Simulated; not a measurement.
# HfO2 (P2_1/c): Si_Hf, q = 0, part 2 of 2

One charge state (0) of a substitutional impurity in HfO2 (P2_1/c), run in a cell of 96 host atoms with 1 Hf taken out and 1 Si put in.

Plane-wave PAW DFT, r2SCAN; relaxation and single points of a defect supercell.

So far: Starting point; Relaxation, r2SCAN.

### 3. Levels and charges at this geometry

Level of this step: plane-wave PAW DFT, r2SCAN; single point of a neutral defect supercell on the structure relaxed with r2SCAN; PAW set soft_1.

The relaxed structure is kept and the sampling changed to a 2×2×2 shifted mesh. This run also reports how far each state near the gap is spread.

The sampling is now a 2×2×2 shifted mesh.

Contents of q0.point/input.yaml:

```yaml
crystal:
  checkpoint: "../q0.relax.run"
  host: checkpoint
basis:
  ecutwfc: 500
  xc_grid: 2
hamiltonian:
  xc: r2scan
  pseudopotentials: { kind: paw, paw: { folder: soft_1 } }
kpoints:
  mp_grid: { grid: [2, 2, 2], shift: [0.5, 0.5, 0.5] }
scf:
  occupations: { method: fermi_dirac, width: 0.01 }
  max_iter: 80
output:
  forces: true
  eigenvalues: true
  charged_corrections:
    epsilon: [[5.04, 0.0, 0.14], [0.0, 5.07, 0.0], [0.14, 0.0, 4.75]]
    static_epsilon: [[20.65, 0.0, 1.35], [0.0, 18.84, 0.0], [1.35, 0.0, 15.26]]
    defect_position: [0.638089, 0.520914, 0.604131]
  eigenstates: { localisation: true }
  populations: true
  band_densities: [{ bands: [v1, v1] }, { bands: [c1, c1] }]
  write_density: true
  write_potential: true
  volumetric_format: npy
checkpoint:
  read: "../q0.relax.run"
  write: "../q0.point.run"
  compress: false
  write_wavefunctions: false
  write_every: 100000
```

Started as:

```sh
dft run input.yaml --threads 5 --pin off --max-ram 37683MiB --backend cuda --events-out ev --progress --plain --runs-dir out
```

Numbers of over 12 decimals in the logs are rounded to 6 here.

The program printed:

```text
[...]
crystal.checkpoint: the structure is that of <dir>, a `relax` run, at its step 9: its result, under r2scan at a charge of 0 e; 96 atoms read, 0 with a starting moment; crystal.structure_sha256 for this input is
[...]
GPU FFT provider: cuFFT
GPU libraries: cuBLAS 13.8.2, cuFFT 12.4.0, cuSOLVER 12.3.4
Crystal: 96 atoms, lattice volume = 1107.655 Å³
Basis set: ecut = 500 eV, 28081 PW (Γ), exchange–correlation on 150×160×160 points (8 copies of the dense FFT grid, shifted against one another)
Bands: 717, of which v1, the nominal top of the filled ones, is band 597 counted from 1 (596 counted from 0)
Symmetry: 1 space group operations
[...]
k-points: 4 of 8 (time reversal used)
[...]
Stability of the state it starts from, as read at its close in the unpolarized treatment: not read negative (Ritz values of 1 − χ₀K, real part plus size of imaginary part, from 1.0 to 1.3, by its mixing steps under no symmetry)
[...]
GPU buffer pool allocated for 480000 grid points (all kernels)
[...]
SCF iter   4: F=-524969.561085 eV  HF=-524969.561085 eV  |F-HF|=7.45e-9  |Δ(HF+E_count)|=   4.19e-9  Δρ=1.73e-6  dr2=2.45e-8  dr2_τ=2.09e-9  ethr=8.38e-12  ⟨swp⟩=11.0  Hψ=30542  notcnv=0
SCF 1 converged in 4 iterations: F = -524969.561085 eV  dr2 = 2.45e-8
[...]
SCF converged after 4 iterations
Free energy (F): -524969.561085 eV
[...]
Internal energy: -524969.561085 eV  (E = F + TS)
E sigma→0 (E₀):  -524969.561085 eV
Fermi energy:    14.685414 eV
[...]
--- Forces (eV/Å), atoms counted from 1 ---
  atom   1  Hf     0.00957954    -0.00144078     0.00283682
  atom   2  Hf     0.00301322    -0.00039061     0.00297809
  [... 19 atoms left out ...]
  atom  22  O      0.00155054    -0.00129105    -0.00364603
  [... 30 atoms left out ...]
  atom  53  O      0.00827006     0.00259305    -0.00134547
  [... 9 atoms left out ...]
  atom  63  Hf    -0.00500984     0.00278959     0.00045360
  [... 4 atoms left out ...]
  atom  68  O     -0.00280362    -0.00377661     0.00922662
  [... 4 atoms left out ...]
  atom  73  Hf     0.00087076     0.00426048    -0.00425120
  [... 10 atoms left out ...]
  atom  84  O     -0.00808952     0.00194092    -0.00162020
  [... 3 atoms left out ...]
  atom  88  Si     0.00781650     0.00700303     0.00571509
  [... 1 atom left out ...]
  atom  90  O      0.00500966    -0.00671133    -0.00027012
  atom  91  O     -0.00331404    -0.01788907     0.00397669
  [... 1 atom left out ...]
  atom  93  O      0.00349726    -0.00459117    -0.00669915
  [... 3 atoms left out ...]
  max |Σ_I F_I| component: 6.15e-4 eV/Å
--- Band table (eV) ---
[...]
[... further k-points left out ...]
--- Löwdin populations: 96 sites ---
  site symbol       q [e]
     0     Hf     24.4895
     1     Hf     24.4924
  [... 19 atoms left out ...]
    21      O      6.7253
  [... 30 atoms left out ...]
    52      O      6.6965
  [... 9 atoms left out ...]
    62     Hf     24.4843
  [... 4 atoms left out ...]
    67      O      6.7677
  [... 4 atoms left out ...]
    72     Hf     24.4756
  [... 10 atoms left out ...]
    83      O      6.7015
  [... 3 atoms left out ...]
    87     Si      2.3756
  [... 1 atom left out ...]
    89      O      6.6675
    90      O      6.7574
  [... 1 atom left out ...]
    92      O      6.7601
  [... 3 atoms left out ...]
  spilling = 0.002839 (of n_electrons = 1194.000000)
--- Band densities, each state counted as filled ---
  window                                       electrons  max residual (eV)  cut levels
  bands: [v1, v1]                               2.000000             2.0e-9           0
  bands: [c1, c1]                               2.000000             8.0e-5           0
```

Wall time 17 s (1 × NVIDIA H100 80GB HBM3 with 5 threads of AMD EPYC 7R13 (Zen 3), shared host); peak memory 3.9 GiB.

Under r2SCAN at a 2×2×2 shifted mesh the largest force component on this structure is 0.02 eV/Å.

From eigenstates.tsv, first k-point; energies on the run's zero. The participation number counts the atoms that a state is spread over, of 96; bands count from 0.

| spin | band | energy (eV) | occupation | participation | largest share on | share |
| --- | --- | --- | --- | --- | --- | --- |
| both | 591 | 11.924 | 2.00 | 35.5 | O95 | 0.08 |
| both | 592 | 11.956 | 2.00 | 55.9 | O91 | 0.05 |
| both | 593 | 11.998 | 2.00 | 36.6 | O21 | 0.07 |
| both | 594 | 12.164 | 2.00 | 24.6 | O22 | 0.07 |
| both | 595 | 12.220 | 2.00 | 22.1 | O90 | 0.14 |
| both | 596 | 12.331 | 2.00 | 12.9 | O90 | 0.20 |
| both | 597 | 17.105 | 0.00 | 58.5 | Hf73 | 0.05 |
| both | 598 | 17.163 | 0.00 | 53.1 | Hf63 | 0.05 |
| both | 599 | 17.281 | 0.00 | 64.3 | Hf1 | 0.03 |
| both | 600 | 17.411 | 0.00 | 57.5 | Hf39 | 0.05 |
| both | 601 | 17.446 | 0.00 | 50.6 | Hf15 | 0.06 |

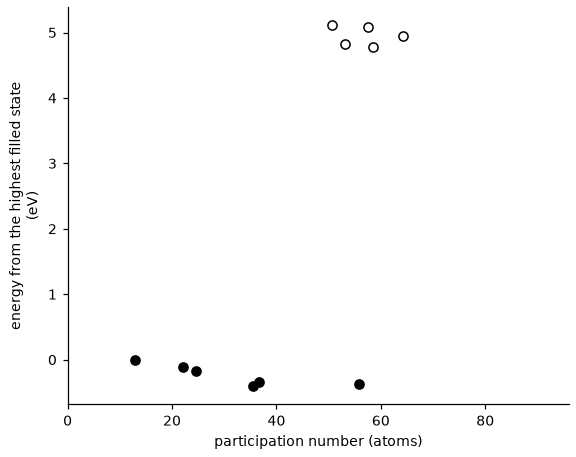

States next to the filling edge at the first k-point: energy against spread. Filled marks are occupied, open marks empty.

Under r2SCAN at the first k-point of a 2×2×2 shifted mesh, the highest filled state is spread over 13 of 96 atoms, and the lowest empty one, 4.77 eV above it, is spread over 58 of 96 atoms.

Löwdin populations of the atoms near the centre, and their excess over far atoms of the same element, which can also hold differences between inequivalent host sites (the log counts sites from 0):

| atom | distance from the centre (Å) | electrons | excess |
| --- | --- | --- | --- |
| Si88 | 0.26 | 2.376 | - |
| O68 | 1.61 | 6.768 | 0.065 |
| O91 | 1.76 | 6.757 | 0.054 |
| O93 | 1.82 | 6.760 | 0.057 |
| O22 | 1.94 | 6.725 | 0.022 |
| O84 | 1.99 | 6.701 | -0.002 |
| O53 | 2.40 | 6.697 | -0.006 |
| O90 | 2.71 | 6.668 | -0.035 |

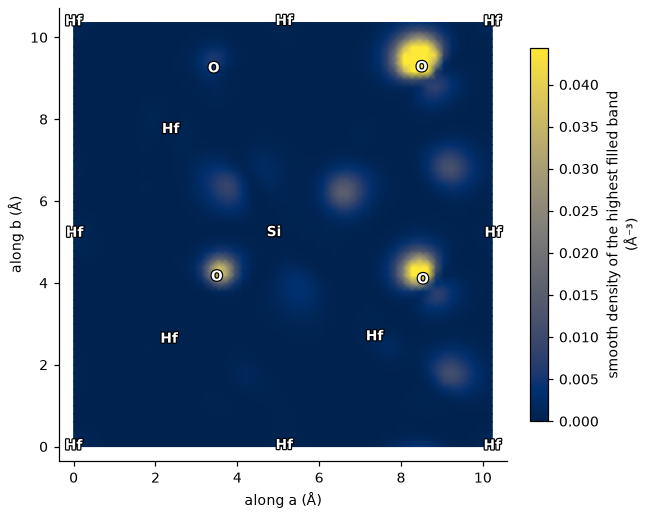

Smooth density of the highest filled band in the ab plane at fractional z = 0.604, through the centre, with atoms of Hf and O and Si within 0.45 Å of it.

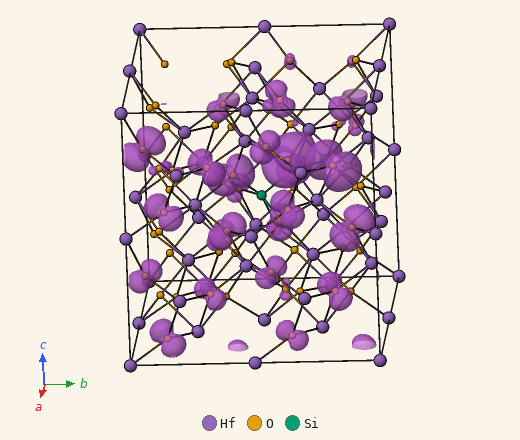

Surface of smooth density of the highest filled band = 0.0095 Å⁻³, which holds about 70 % of the integral of its size. Bonds to atoms that aren't drawn are left out.

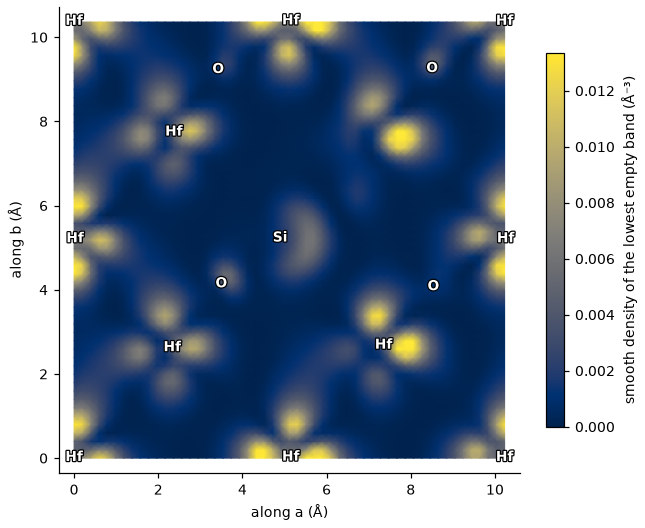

Smooth density of the lowest empty band in the ab plane at fractional z = 0.604, through the centre, with atoms of Hf and O and Si within 0.45 Å of it.

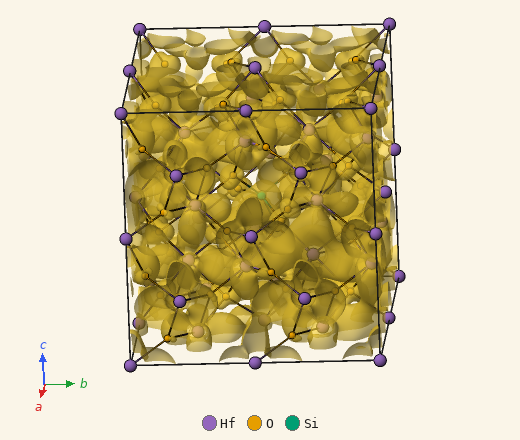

Surface of smooth density of the lowest empty band = 0.0022 Å⁻³, which holds about 70 % of the integral of its size. Bonds to atoms that aren't drawn are left out.

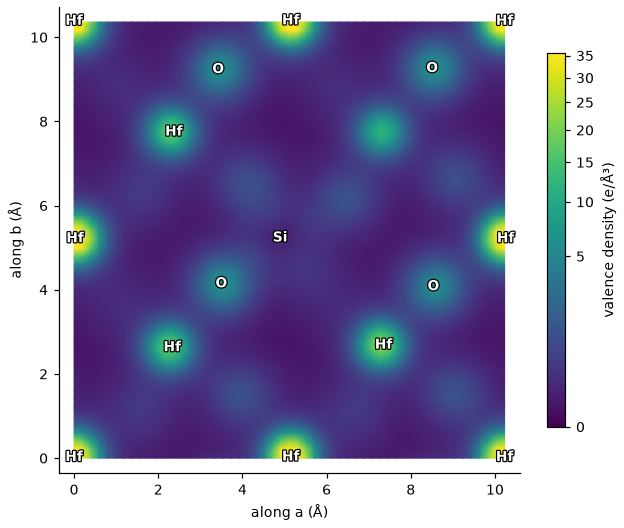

Valence density in the ab plane at fractional z = 0.604, through the centre, with atoms of Hf and O and Si within 0.45 Å of it. It is the smooth field of the valence electrons, not physical close to the nuclei. The colour scale is stretched toward low values.

From the caveats of place-levels on the r2SCAN run of this state at a 2×2×2 shifted mesh, each cut to its opening words:

- charge 0: the far atoms show a dipole or second moment of the defect's charge, for which the correction takes or leaves out 0.105 eV: further moments aren't read, and [...]
- charge 0: its displacements don't fall off away from the defect: farther atoms stand 0.038 Å off the host's places

### 4. Summary of results

```yaml
charge: 0
total_moment: none, the run has no spin polarisation
energy_gained_in_the_first_finished_relaxation_of_this_state_as_set_up: 4.64 eV, from the randomly displaced start
largest_displacement_from_the_ideal_sites: 0.56 Å
neighbours_of_si88: O 1.72, O 1.76, O 1.80, O 1.81, O 1.88, O 2.49 Å
move_of_si88_off_its_site: 0.26 Å
highest_filled_state_at_the_first_k_point: spread over 13 of 96 atoms
lowest_empty_state_at_the_first_k_point: 4.77 eV above it, spread over 58 of 96 atoms
```

At charge 0 the cell relaxes by 4.64 eV from its start (a figure that depends in part on that start) in its first finished relaxation; after the last one (r2SCAN) atoms stand up to 0.56 Å from the ideal sites; at the first k-point the highest filled state is spread over 13 of 96 atoms and the lowest empty one lies 4.77 eV above it. place-levels (r2SCAN) holds charge 0 at 0 μB, and puts (+1/0) at 0.10 eV and (0/−1) at 3.95 eV above the valence top, with a gap of 4.60 eV. The energy fell by 4.642 eV from the randomly displaced start; against the sites as typed, O68 ends farthest off, by 0.56 Å, once the mean shift is taken out. What this leaves open: r2SCAN makes the gap too small and tends to spread out bound carriers; spin–orbit coupling, which can matter with heavy atoms, is left out.

[Logs are printed without paths, hosts, clocks, repeated set-up lines and the standing remarks that a program may print on its own settings, such as how far it seeks lower states.]

[Hosts, paths, dates, database ids (printed as entryN), source tags and the programs' standing remarks are cut or masked in the printed files.]

[A defect's name tells the site on which it was built; relaxed atoms can leave that site.]

[For some hosts the program warned that the k-mesh of the response run may be too coarse for force constants and the static dielectric constant; such warnings are not shown here.]
